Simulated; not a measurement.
# Optical spectrum of Te2Pd (model structure), level by level, part 2 of 2

Settings are changed, step by step, from a base run on Te2Pd (model structure). The structure is a model built here, which may or may not match a known phase.

DFT, PBE, plane-wave PAW, default files, scalar-relativistic, independent-particle optical response without local fields.

So far. Step 4 (Uniaxial strain, x +2.0 %): The static polarisability goes from 22.6 to 24.8 Å, the least direct gap goes from 0.567 to 0.513 eV, the onset goes from 0.567 to 0.513 eV and the strongest peak goes from 1.03 to 1.01 eV, at 2.0 times the base run's time. Step 5 (Functional PBEsol): The static polarisability goes from 22.6 to 23.3 Å, the least direct gap goes from 0.567 to 0.550 eV, the onset goes from 0.567 to 0.550 eV and the strongest peak goes from 1.03 to 1.02 eV, at about the same cost.

## 7. Functional LDA

Another local or semilocal functional on the same cell shows how much of the result is the choice of functional.

This step: DFT, LDA, plane-wave PAW, default files, scalar-relativistic, independent-particle optical response without local fields.

File input.yaml:

```yaml
crystal:
  lattice:
    - [4.0225367928, 2.9e-09, 0.0]
    - [-2.0112683989, 3.4836190488, 0.0]
    - [0.0, 0.0, 17.77]
  atoms:
    - { symbol: Te, position: [0.0, 0.0, 0.5778781321] }
    - { symbol: Te, position: [0.6666666667, 0.3333333333, 0.4221218679] }
    - { symbol: Pd, position: [0.3333333333, 0.6666666667, 0.5] }
kpoints:
  mp_grid: { grid: [8, 8, 1] }
scf:
  occupations: { method: gaussian, width: 0.02 }
hamiltonian:
  xc: lda
  pseudopotentials: { kind: paw }
output:
  optics:
    e_range: [0, 10]
    de: 0.05
    sigma: 0.1
    nscf_kmesh: { grid: [15, 15, 1] }
    bands: { spectra_wanted_up_to: 10 }
```

The run is started by

```sh
$ dft run input.yaml --threads 4 --pin off --max-ram 8192MiB --backend cpu --events-out ev --progress --plain --runs-dir out
```

Numbers of over 12 decimals in the logs are rounded to 6 here.

The program printed:

```text
[...]
Crystal: 3 atoms, lattice volume = 249.011 Å³
Basis set: ecut = 420 eV, 4895 PW (Γ)
Bands: 30, of which v1, the nominal top of the filled ones, is band 25 counted from 1 (24 counted from 0)
[...]
k-points: 10 of 64
[...]
SCF 1 converged in 11 iterations: F = -20499.447281 eV  dr2 = 8.46e-12
[...]
SCF converged after 11 iterations
Free energy (F): -20499.447281 eV
[...]
Fermi energy:    0.360972 eV
[...]
(head of the table of spectra)
# eps_inf(xx yy zz) = 18.201654 18.201654 4.638245
# eps_inf_bands = all
# eps_inf_summed_bands(xx yy zz) = 18.121927 18.121927 4.556299
# eps_inf_completed(xx yy zz) = 18.201654 18.201654 4.638245
# k_sum = mesh_cells
# eps2_relative_error = 0.0007
# eps_inf_relative_error = 0.0038
# f_sum_n_eff(xx yy zz) = 19.616317 19.616317 19.353620 of n_electrons = 50.000000
# f_sum_n_eff_momentum_only(xx yy zz) = 13.744608 13.744608 13.587701
# n_bands = 55
# n_bands_set_by = photon_energy
# valid_up_to_ev = 14.558564
# evaluated_top_ev = 102.000000
# all_electron_strengths = true
# band_completion = completed
# lanczos_steps = 10
# wanted_up_to_ev = 10.000000
# change_inside_cells = 0.0007 (estimated)
```

Elapsed: 29 s, on 4 threads of Intel Xeon Platinum 8259CL at 2.50GHz (Skylake/Cascade Lake), shared host; peak memory 1.3 GiB; 1.8 min of CPU time.

This step gave:

* static polarisability along x: 24.32 Å
* onset (0.5 % absorbance, or the direct gap if higher): 0.5334 eV
* strongest absorbance peak: 1.003 eV
* peak absorbance: 18.27 %
* least direct gap on the mesh: 0.5334 eV
* spectra valid up to: 14.56 eV
* electrons in the f-sum: 19.62

The absorbance of the free sheet has structure finer than the step of the table below, so its rows give means over 0.5 eV, whole bins alone (the curve runs from 0 to 10 eV). Peaks (eV: height): base run 1.05: 18.1, 2.25: 11.7, 3.00: 12.4, 5.65: 15.0, 6.15: 12.6, 8.75: 9.79, 9.80: 11.8; functional LDA 1.00: 18.3, 2.25: 11.7, 3.00: 12.7, 4.15: 8.01, 5.55: 15.5, 8.75: 9.29, 9.80: 11.5.

The runs together. Absorbance of the free sheet against photon energy; means over each step:

```tsv
photon energy (eV)	base run (%)	functional LDA (%)
0.5	3.79	4.59
1.0	15.4	15.6
1.5	12.0	11.7
2.0	9.93	10.1
2.5	9.90	9.68
3.0	9.43	9.30
3.5	2.82	2.80
4.0	5.19	5.51
4.5	2.91	3.02
5.0	6.91	7.74
5.5	13.4	14.0
6.0	11.5	11.1
6.5	9.45	9.37
7.0	9.09	8.42
7.5	6.84	6.60
8.0	6.16	6.16
8.5	7.88	7.78
9.0	8.17	8.00
9.5	10.0	9.65
```

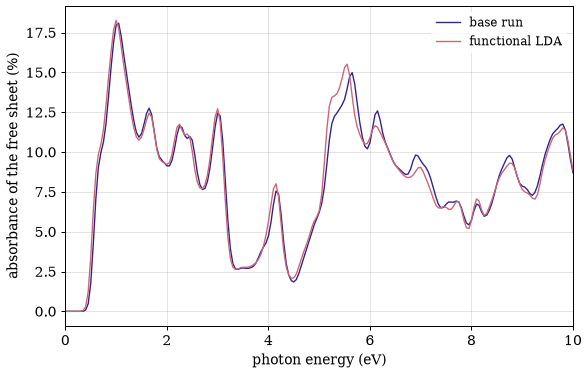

Absorbance of the free sheet against photon energy.

The static polarisability goes from 22.6 to 24.3 Å, the least direct gap goes from 0.567 to 0.533 eV, the onset goes from 0.567 to 0.533 eV and the strongest peak goes from 1.03 to 1.00 eV, at about the same cost.

## 8. Line width, 0.3 eV

The broadening is typed; it stands in for lifetimes and for the finite mesh, and it sets peak heights.

This step: DFT, PBE, plane-wave PAW, default files, scalar-relativistic, independent-particle optical response without local fields.

Edit input.yaml of step 7 so:

```diff
@@ -14,3 +14,3 @@
 hamiltonian:
-  xc: lda
+  xc: pbe
   pseudopotentials: { kind: paw }
@@ -20,3 +20,3 @@
     de: 0.05
-    sigma: 0.1
+    sigma: 0.3
     nscf_kmesh: { grid: [15, 15, 1] }
```

The program printed:

```text
[...]
Crystal: 3 atoms, lattice volume = 249.011 Å³
Basis set: ecut = 420 eV, 4895 PW (Γ)
Bands: 30, of which v1, the nominal top of the filled ones, is band 25 counted from 1 (24 counted from 0)
[...]
k-points: 10 of 64
[...]
SCF 1 converged in 10 iterations: F = -20933.495560 eV  dr2 = 3.16e-12
[...]
SCF converged after 10 iterations
Free energy (F): -20933.495560 eV
[...]
Fermi energy:    0.643094 eV
[...]
(head of the table of spectra)
# eps_inf(xx yy zz) = 18.013839 18.013839 4.627492
# eps_inf_bands = all
# eps_inf_summed_bands(xx yy zz) = 17.939561 17.939561 4.551111
# eps_inf_completed(xx yy zz) = 18.013839 18.013839 4.627492
# k_sum = mesh_cells
# eps2_relative_error = 0.0004
# eps_inf_relative_error = 0.0038
# f_sum_n_eff(xx yy zz) = 20.095253 20.095253 19.857717 of n_electrons = 50.000000
# f_sum_n_eff_momentum_only(xx yy zz) = 13.990420 13.990420 13.834548
# n_bands = 58
# n_bands_set_by = photon_energy
# valid_up_to_ev = 14.947238
# evaluated_top_ev = 103.500000
# all_electron_strengths = true
# band_completion = completed
# lanczos_steps = 9
# wanted_up_to_ev = 10.000000
# change_inside_cells = 0.0004 (estimated)
```

It took 27 s on 4 threads; peak memory 1.1 GiB.

Read-outs, printed or worked out from the files:

- static polarisability along x: 24.06 Å
- onset (0.5 % absorbance, or the direct gap if higher): 0.5666 eV
- strongest absorbance peak: 1.108 eV
- peak absorbance: 15.44 %
- least direct gap on the mesh: 0.5666 eV
- bands summed: 58
- spectra valid up to: 14.95 eV
- program's estimate of the k-sum error in Im epsilon: 0.04 %
- electrons in the f-sum: 20.10

The absorbance of the free sheet has structure finer than the step of the table below, so its rows give means over 0.5 eV, whole bins alone (the curve runs from 0 to 10 eV). Peaks (eV: height): base run 1.05: 18.1, 2.25: 11.7, 3.00: 12.4, 5.65: 15.0, 6.15: 12.6, 8.75: 9.79, 9.80: 11.8; line width, 0.3 eV 1.10: 15.4, 5.60: 13.1, 9.70: 10.6.

The runs together. Absorbance of the free sheet against photon energy; means over each step:

```tsv
photon energy (eV)	base run (%)	line width, 0.3 eV (%)
0.5	3.79	3.96
1.0	15.4	14.0
1.5	12.0	12.7
2.0	9.93	10.5
2.5	9.90	10.0
3.0	9.43	8.68
3.5	2.82	3.97
4.0	5.19	4.55
4.5	2.91	3.80
5.0	6.91	7.13
5.5	13.4	12.4
6.0	11.5	11.7
6.5	9.45	9.81
7.0	9.09	8.78
7.5	6.84	7.04
8.0	6.16	6.35
8.5	7.88	7.79
9.0	8.17	8.40
9.5	10.0	9.77
```

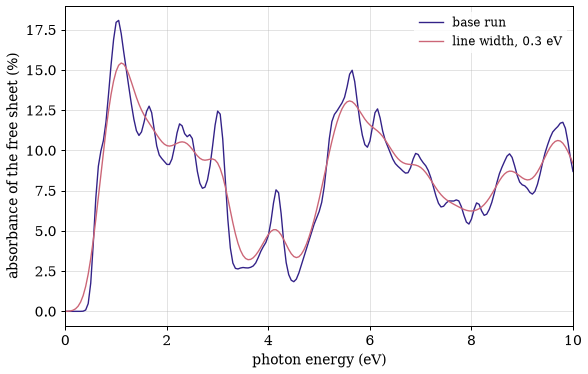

Absorbance of the free sheet, plotted against photon energy.

The static polarisability goes from 22.6 to 24.1 Å, the least direct gap stays at 0.567 eV, the onset stays at 0.567 eV and the strongest peak goes from 1.03 to 1.11 eV, at about the same cost.

## 9. Runs side by side

Missteps, static runs and runs along another axis are left out of this table.

Times are for 4 threads of Intel Xeon Platinum 8259CL at 2.50GHz (Skylake/Cascade Lake), shared host. The series side by side:

```tsv
no.	run	static polarisability along x (Å)	strongest absorbance peak (eV)	onset (0.5 % absorbance, or the direct gap if higher) (eV)	time	memory (GiB)
1	spectrum	22.61	1.031	0.5666	28 s	1.3
2	uniaxial strain, x +2.0 %	24.80	1.007	0.5129	55 s	1.6
3	functional PBEsol	23.32	1.017	0.5495	29 s	1.3
4	functional LDA	24.32	1.003	0.5334	29 s	1.3
5	line width, 0.3 eV	24.06	1.108	0.5666	27 s	1.1
```

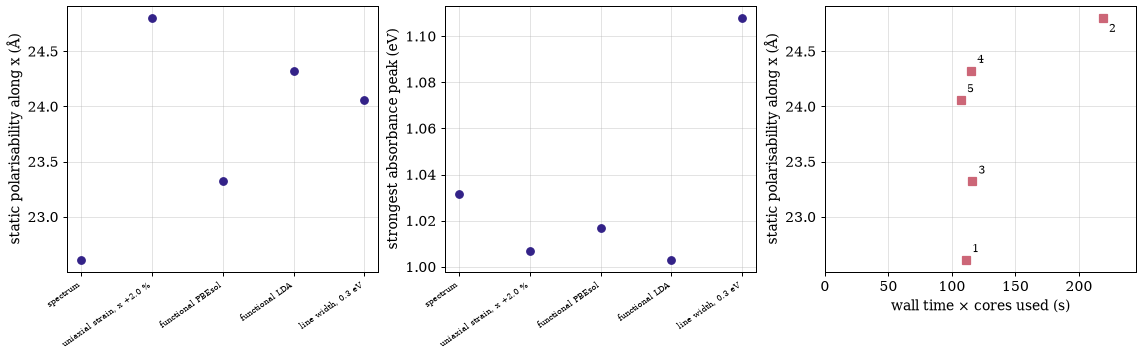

The series as plots; the last panel sets the first result against cost, with the runs numbered as in the table.

## 10. Results

| Item | Value |
| --- | --- |
| static polarisability along x | 22.6 Å |
| onset (0.5 % absorbance, or the direct gap if higher) | 0.567 eV |
| strongest absorbance peak | 1.03 eV |
| peak absorbance | 18.1 % |

In words: The static polarisability, missteps apart, moves most in “uniaxial strain, x +2.0 %” (+10 %), “functional LDA” (+8 %) and “line width, 0.3 eV” (+6 %). Lines 0.1 eV wide carry a tail of absorption under the direct gap, past the threshold already at 0.45 eV. Across the runs of step 9 the static polarisability along x runs from 22.6 Å (spectrum) to 24.8 Å (uniaxial strain, x +2.0 %), while the wall time spans a factor of 2.0. Excitons and phonon-assisted transitions are missing, and so are local fields; PBE gaps are as a rule too small, which pulls the onset down and the polarisability up. In the base run ε includes the program's bounded estimate of what the bands above those summed add. Spin-orbit coupling is left out although heavy atoms are present. In the base run the cell is 17.8 Å high, and the in-plane polarisability is (ε − 1) times that height over 4π; a run in another cell uses its own height.

[Logs are printed without paths, hosts, clocks, repeated set-up lines and the standing remarks that a program may print on its own settings, such as how far it seeks lower states.]

[Hosts, paths, dates, database ids (printed as entryN), source tags and the programs' standing remarks are cut or masked in the printed files.]
